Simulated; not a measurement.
# Run report: Cu, single-point calculation (part 1 of 2)

Cu (21 atoms in the cell), computed with DFT, PBE, plane waves, PAW, Ueff = 3 eV on Cu d, no spin polarisation.

The structure derives from an entry of the Crystallography Open Database. Figures and captions count atoms from 1; the log counts them from 0 in places.

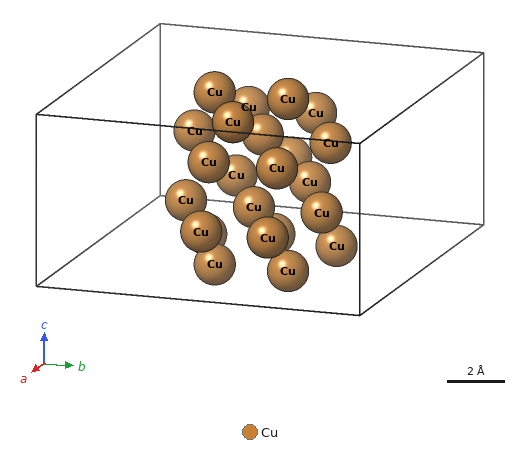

The structure as given in the input (spheres-only view of the cell of the calculation, with the vacuum cut short, seen slightly off an axis). An atom can appear more than once, as a periodic image.

Summary

```csv
quantity,value
outcome,converged
electrons treated,399
free energy,−139109.8390 eV
Fermi energy,−0.737 eV
gap on the k-point mesh,none (metallic)
largest force (length of the vector),0.110 eV/Å
hardware,"4 threads of Arm Neoverse V2, 24 GiB of memory available, shared host"
wall time,3.2 min (CPU time 13 min)
peak memory,7.7 GiB
```

Remarks

Settings chosen away from the usual ones: hamiltonian.hubbard set to {"sites": [{"species": "Cu", "l": "d", "u_eff": 3.0}], "double_counting": "fll"}; basis.ecutwfc set to 550 eV (from 420).

The input
```yaml
crystal:
  lattice:
    - [15.7, 0.0, 0.0]
    - [0.0, 14.4, 0.0]
    - [0.0, 0.0, 6.2796717107]
  atoms:
    - { symbol: Cu, position: [0.4215458834, 0.3307453989, 0.0420948902] }
    - { symbol: Cu, position: [0.4215458834, 0.6692546011, 0.0420948902] }
    - { symbol: Cu, position: [0.2877751123, 0.5, 0.4377500083] }
    - { symbol: Cu, position: [0.6819976246, 0.5, -0.109323544] }
    - { symbol: Cu, position: [0.5406175443, 0.3239051496, 0.3122158957] }
    - { symbol: Cu, position: [0.5406175443, 0.6760948504, 0.3122158957] }
    - { symbol: Cu, position: [0.4801434497, 0.5, 0.6921961668] }
    - { symbol: Cu, position: [0.4019857912, 0.5, 0.064867584] }
    - { symbol: Cu, position: [0.5397739609, 0.5, 0.3069304621] }
    - { symbol: Cu, position: [0.4810908648, 0.3233269754, 0.6798740189] }
    - { symbol: Cu, position: [0.4810908648, 0.6766730246, 0.6798740189] }
    - { symbol: Cu, position: [0.5571773069, 0.4048638221, -0.0336188317] }
    - { symbol: Cu, position: [0.4090143858, 0.5954609782, 0.3901320972] }
    - { symbol: Cu, position: [0.3461185933, 0.4128336717, 0.750329896] }
    - { symbol: Cu, position: [0.6717360538, 0.4137193359, 0.2311171964] }
    - { symbol: Cu, position: [0.6150633209, 0.5886680842, 0.5983111654] }
    - { symbol: Cu, position: [0.5571773069, 0.5951361779, -0.0336188317] }
    - { symbol: Cu, position: [0.4090143858, 0.4045390218, 0.3901320972] }
    - { symbol: Cu, position: [0.3461185933, 0.5871663283, 0.750329896] }
    - { symbol: Cu, position: [0.6717360538, 0.5862806641, 0.2311171964] }
    - { symbol: Cu, position: [0.6150633209, 0.4113319158, 0.5983111654] }
basis:
  ecutwfc: "550 eV"
kpoints:
  mp_grid: { grid: [1, 1, 9] }
hamiltonian:
  xc: pbe
  hubbard: { sites: [{ species: Cu, l: d, u_eff: 3.0 }], double_counting: fll }
scf:
  occupations: { method: gaussian, width: 0.05 }
output:
  forces: true
  eigenvalues: true
  stress: true
```

Command:
```bash
dft run input.yaml --threads 4 --pin off --max-ram 11264MiB --backend cpu --events-out ev --progress --plain --runs-dir out
```

What the program printed
```
Cu: projections on atomic orbitals take those of the free atom [Ne] 3s2 3p6 3d10 4s1, of charge +0.00 (hamiltonian.pseudopotentials.projection_atoms); the dataset's partial waves leave at most 2.0e-6 of an orbital's norm unspanned inside its sphere
Engine: dft, aarch64-unknown-linux-gnu
Pseudopotentials: kind: paw
Pseudopotential: Cu, paw, valence charge 19, recommended cutoff 420 eV (normal), Cu.paw
Functional definition: PBE
  parameter kappa = 0.804
  parameter beta = 0.06672455060314922
  exchange = pbe_x(kappa = kappa, mu = beta*pi^2/3)
  correlation = pbe_c(beta = beta)
Crystal: 21 atoms, lattice volume = 1419.708 Å³
Basis set: ecut = 550 eV, 41547 PW (Γ), exchange–correlation on 250×240×100 points (8 copies of the dense FFT grid, shifted against one another)
Bands: 240, of which v1, the nominal top of the filled ones, is band 200 counted from 1 (199 counted from 0)
Symmetry: 2 space group operations
Space group: Pm (ITA 6), of the structure as read, at distance tolerance 1.1e-4 Å
k-points: 5 of 9 (time reversal used)
Non-local potential: Cu, projectors of the file, l = 0: 3, l = 1: 2, l = 2: 3, l = 3: 1
PAW form: soft (Blöchl's): semilocal exchange-correlation on the pseudo side does not see the compensation charge
PAW one-centre angular grid: Cu, 590 points (default); XC on 64 Gauss nodes
Initial density: superposition of atomic densities (neutral atoms: chi_scale 0, normalization atom)
Initial wavefunctions: pseudopotential atomic-orbital guess
Functional: x = pbe(κ = 0.804, μ = 0.2195149727645171), c = pbe(β = 0.06672455060314922)
SCF iter   1: F=—  HF=-139119.088295 eV  |F-HF|=—  |Δ(HF+E_count)|=         —  Δρ=6.51e-2  dr2=4.14e1  ethr=3.10e-3  ⟨swp⟩=9.0  Hψ=5683  notcnv=0  defer=79
preconditioner: auto → LDOS  [insulator: Δε(μ)=0.057 eV  Ē_g=7.394 eV  σ=0.050 eV  W_gap=0.58  n_scr=260 (ndim 8)  ℏωp=15.0 eV  f_vac=0.742  D(μ)=7.05/eV (n_scr^D=16)  ε∞_Penn≈5.1  β→1.0]
SCF iter   2: F=—  HF=-139160.077294 eV  |F-HF|=—  |Δ(HF+E_count)|=    4.10e1  Δρ=1.37e-1  dr2=1.36e2  ethr=3.10e-3  ⟨swp⟩=3.0  Hψ=3038  notcnv=0  defer=161  recentre
SCF iter   3: F=—  HF=-139111.247851 eV  |F-HF|=—  |Δ(HF+E_count)|=    4.88e1  Δρ=2.47e-2  dr2=5.79e0  ethr=3.10e-3  ⟨swp⟩=3.8  Hψ=3025  notcnv=0  defer=163
SCF iter   4: F=—  HF=-139109.883327 eV  |F-HF|=—  |Δ(HF+E_count)|=    1.36e0  Δρ=5.52e-3  dr2=3.41e-1  ethr=1.45e-3  ⟨swp⟩=2.2  Hψ=1986  notcnv=0  defer=162
SCF iter   5: F=—  HF=-139109.907263 eV  |F-HF|=—  |Δ(HF+E_count)|=   2.39e-2  Δρ=5.94e-3  dr2=3.28e-1  ethr=8.55e-5  ⟨swp⟩=2.0  Hψ=2409  notcnv=0  defer=161
SCF iter   6: F=—  HF=-139109.843483 eV  |F-HF|=—  |Δ(HF+E_count)|=   6.38e-2  Δρ=1.61e-3  dr2=2.21e-2  ethr=8.23e-5  ⟨swp⟩=2.0  Hψ=1988  notcnv=0  defer=161
SCF iter   7: F=—  HF=-139109.842174 eV  |F-HF|=—  |Δ(HF+E_count)|=   1.31e-3  Δρ=1.23e-3  dr2=1.42e-2  ethr=5.55e-6  ⟨swp⟩=3.0  Hψ=2076  notcnv=0  defer=161
SCF iter   8: F=—  HF=-139109.839774 eV  |F-HF|=—  |Δ(HF+E_count)|=   2.40e-3  Δρ=2.78e-4  dr2=9.20e-4  ethr=3.55e-6  ⟨swp⟩=2.0  Hψ=2005  notcnv=0  defer=161
SCF iter   9: F=—  HF=-139109.839989 eV  |F-HF|=—  |Δ(HF+E_count)|=   2.16e-4  Δρ=2.73e-4  dr2=7.34e-4  ethr=2.31e-7  ⟨swp⟩=3.0  Hψ=2273  notcnv=0  defer=161
SCF iter  10: F=—  HF=-139109.839817 eV  |F-HF|=—  |Δ(HF+E_count)|=   1.72e-4  Δρ=9.10e-5  dr2=8.27e-5  ethr=1.84e-7  ⟨swp⟩=2.0  Hψ=1822  notcnv=0  defer=161
SCF iter  11: F=—  HF=-139109.838963 eV  |F-HF|=—  |Δ(HF+E_count)|=   8.54e-4  Δρ=5.81e-5  dr2=3.29e-5  ethr=2.07e-8  ⟨swp⟩=2.0  Hψ=2021  notcnv=0  defer=161
SCF iter  12: F=—  HF=-139109.838958 eV  |F-HF|=—  |Δ(HF+E_count)|=   5.07e-6  Δρ=2.43e-5  dr2=5.62e-6  ethr=8.24e-9  ⟨swp⟩=2.0  Hψ=1998  notcnv=0  defer=161
SCF iter  13: F=—  HF=-139109.838957 eV  |F-HF|=—  |Δ(HF+E_count)|=   8.74e-7  Δρ=1.14e-5  dr2=1.23e-6  ethr=1.41e-9  ⟨swp⟩=2.0  Hψ=1667  notcnv=0  defer=161
SCF iter  14: F=-139109.838958 eV  HF=-139109.838958 eV  |F-HF|=4.35e-8  |Δ(HF+E_count)|=   7.47e-8  Δρ=2.23e-6  dr2=5.73e-8  ethr=2.51e-11  ⟨swp⟩=15.0  Hψ=7401  notcnv=0
SCF 1 converged in 14 iterations: F = -139109.838958 eV  dr2 = 5.73e-8
  greatest PAW one-centre occupation: 1.000 electrons in one spin orbital (limit 2), on the Cu atom at site 2 (counted from 0), in its partial waves of l = 0
```

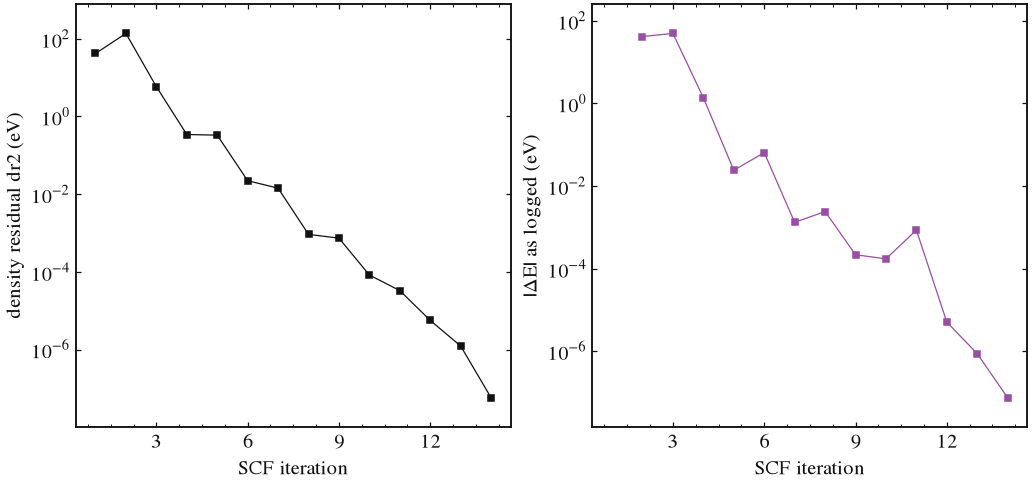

Convergence of the self-consistent field: density residual dr2 and size of the energy change against the SCF iteration. The residual comes down, with one marked jump up, by a factor of about 3, at step 2.

```
SCF converged after 14 iterations
Free energy (F): -139109.838958 eV
Harris-Foulkes:  -139109.838958 eV  (|F-HF|=4.35e-8)
Internal energy: -139109.830682 eV  (E = F + TS)
E sigma→0 (E₀):  -139109.834820 eV
Entropy (-TS):   -0.008276 eV (-0.394 meV/atom)
Fermi energy:    -0.737283 eV
--- Per-component energies (eV) ---
  E_band       = -14489.560403
  E_kinetic    = 6311.093495
  E_local      = -458641.443275  (includes V_loc(G=0)·N_el)
  E_nonlocal   = 8351.631578
  E_hartree    = 220969.544850
  E_xc         = -1848.408113
  E_vxc        = -2382.250001  (∫ρ·V_xc dr)
  E_hubbard    = 3.621012  (on-site DFT+U / exact-exchange correction)
  E_vhub       = -304.087263  (the Hubbard potential's part of the band-sum identity)
  E_paw        = -35067.854680  (= ΣΔE_a)
  E_vpaw       = -9763.608889  (= ΣTr[D̂ρ^β])
  E_aug_tail   = 0.002023  (compensation charges beyond the density's cutoff)
  E_ewald      = 120811.982429
  E_smearing   = -0.008276  (= −TS)
  E_closure    = -0.000000  (closes the sum)
  Σ components = -139109.838958   (vs F -139109.838958, Δ=0.00e0)
--- Forces (eV/Å), atoms counted from 1 ---
  atom   1  Cu    -0.03719817    -0.07187202     0.03006466
  atom   2  Cu    -0.03719817     0.07187202     0.03006466
  atom   3  Cu    -0.09666806     0.00000000    -0.05210458
  atom   4  Cu     0.06367912     0.00000000    -0.03973273
  atom   5  Cu     0.00628349    -0.08090531    -0.02888200
  atom   6  Cu     0.00628349     0.08090531    -0.02888200
  atom   7  Cu    -0.01647237     0.00000000     0.01623094
  atom   8  Cu     0.00568589     0.00000000    -0.00235830
  atom   9  Cu    -0.00592029     0.00000000    -0.02998088
  atom  10  Cu     0.00911358    -0.09684843     0.00614855
  atom  11  Cu     0.00911358     0.09684843     0.00614855
  atom  12  Cu    -0.00002587    -0.01636771     0.00915358
  atom  13  Cu    -0.01422479     0.01799669    -0.02454855
  atom  14  Cu    -0.05862335    -0.02645017     0.02601446
  atom  15  Cu     0.08451122    -0.04144127     0.01297510
  atom  16  Cu     0.03499426     0.03222685     0.02302998
  atom  17  Cu    -0.00002587     0.01636771     0.00915358
  atom  18  Cu    -0.01422479    -0.01799669    -0.02454855
  atom  19  Cu    -0.05862335     0.02645017     0.02601446
  atom  20  Cu     0.08451122     0.04144127     0.01297510
  atom  21  Cu     0.03499426    -0.03222685     0.02302998
  max |Σ_I F_I| component: 3.50e-5 eV/Å
--- Stress (GPa, compression-positive) ---
        0.167628       0.000000       0.004473
        0.000000       0.175939       0.000000
        0.004473       0.000000       0.259933
  P = ⅓ Tr σ = 0.2012 GPa (2.012 kbar)
--- Band table (eV; the first three rows and the last of 5) ---
  k-point 0: bands = ["-112.6590", "-112.5986", "-112.5982", "-112.5870", "-112.5659", "-112.5656", "-112.4969", "-112.4328", "-112.4306", "-112.3589", "-112.3561", "-112.3393", "-112.3390", "-112.3119", "-112.3116", "-112.3067", "-112.2852", "-112.2820", "-112.2191", "-112.2188", "-112.1845", "-70.0824", "-70.0488", "-70.0397", "-70.0342", "-70.0240", "-70.0114", "-70.0034", "-69.9992", "-69.9910", "-69.9863", "-69.9797", "-69.9759", "-69.9655", "-69.9627", "-69.9389", "-69.9334", "-69.9166", "-69.9110", "-69.9050",
      "-69.8996", "-69.8744", "-69.8622", "-69.8449", "-69.8355", "-69.8297", "-69.8002", "-69.7866", "-69.7838", "-69.7743", "-69.7730", "-69.7675", "-69.7670", "-69.7563", "-69.7534", "-69.7487", "-69.7466", "-69.7366", "-69.7327", "-69.7269", "-69.7160", "-69.7094", "-69.7087", "-69.7010", "-69.7007", "-69.6889", "-69.6888", "-69.6795", "-69.6794", "-69.6716", "-69.6695", "-69.6685", "-69.6679", "-69.6657", "-69.6472", "-69.6470", "-69.6386", "-69.6126", "-69.6094", "-69.6090",
      "-69.5854", "-69.5804", "-69.5781", "-69.5705", "-8.5348", "-6.9539", "-6.8366", "-6.3048", "-6.1287", "-6.0831", "-6.0436", "-6.0195", "-5.9708", "-5.9266", "-5.7577", "-5.6793", "-5.6492", "-5.5707", "-5.5399", "-5.4645", "-5.4467", "-5.3735", "-5.3587", "-5.3034", "-5.2736", "-5.2068", "-5.1971", "-5.1295", "-5.0951", "-5.0857", "-5.0275", "-4.9844", "-4.9468", "-4.9405", "-4.9028", "-4.8224", "-4.8023", "-4.7788", "-4.7669", "-4.7329",
      "-4.6983", "-4.6538", "-4.6440", "-4.6045", "-4.5591", "-4.5579", "-4.5003", "-4.4733", "-4.4615", "-4.4565", "-4.4446", "-4.3991", "-4.3854", "-4.3584", "-4.3264", "-4.2503", "-4.2359", "-4.2195", "-4.2061", "-4.1654", "-4.1539", "-4.1382", "-4.0336", "-3.9947", "-3.9808", "-3.9677", "-3.9505", "-3.8959", "-3.8923", "-3.8607", "-3.8481", "-3.8172", "-3.7713", "-3.7559", "-3.7430", "-3.7391", "-3.7261", "-3.7006", "-3.6887", "-3.6244",
      "-3.6068", "-3.5694", "-3.5634", "-3.5548", "-3.5362", "-3.5293", "-3.5182", "-3.5053", "-3.4823", "-3.4453", "-3.4261", "-3.4232", "-3.4183", "-3.3908", "-3.3759", "-3.3717", "-3.3510", "-3.3343", "-3.3279", "-3.3245", "-3.2750", "-3.2519", "-3.2158", "-3.2076", "-3.1762", "-3.1715", "-3.1275", "-3.1023", "-3.0789", "-3.0326", "-3.0239", "-2.9777", "-2.5449", "-2.4790", "-2.3912", "-2.2416", "-1.6518", "-1.0200", "-0.9544", "-0.7539",
      "-0.6980", "-0.3845", "-0.1344", "0.2952", "0.4888", "0.8809", "1.2251", "1.2769", "1.5067", "1.6815", "1.8508", "2.2735", "2.3951", "2.6542", "2.9455", "3.0716", "3.1048", "3.4434", "3.8486", "3.9052", "3.9395", "4.0347", "4.2476", "4.3021", "4.3894", "4.4715", "4.6799", "4.7627", "4.8046", "5.1319", "5.2673", "5.3881", "5.4984", "5.6954", "5.9167", "6.0116", "6.0683", "6.1797", "6.2948", "6.4349"]
```
